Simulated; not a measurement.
# How the atoms sit in PbSeO₄

PbSeO₄ in the monoclinic space group P2₁/c, a = 7.079 Å, b = 7.559 Å, c = 8.896 Å and β = 126.7°. Cell and atoms were relaxed with PBE.

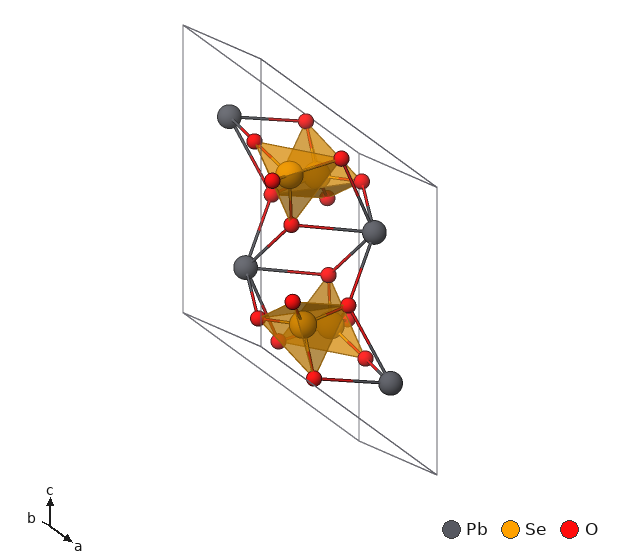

The Se atoms sit inside the shaded polyhedra. The frame is the conventional cell.

Around each Pb lie eight O, 2.59–2.90 Å away. Around each Se lie four O, at the corners of a tetrahedron, 1.66–1.69 Å away. No two SeO₄ tetrahedra have an atom in common. Each O is bound to two Pb and one Se. The bonds link all atoms into one three-dimensional net.

The conventional cell holds 4 formula units in 381.6 Å³, which makes a density of 6.10 g/cm³. Whether PbSeO₄ takes this structure at room conditions isn't tested here.

Run time: 4.6 min on 4 threads of Arm Neoverse V2, shared host (cell relaxation, PBE, PbSeO4, 24 atoms, k-mesh 5×4×4, cutoff 420 eV).
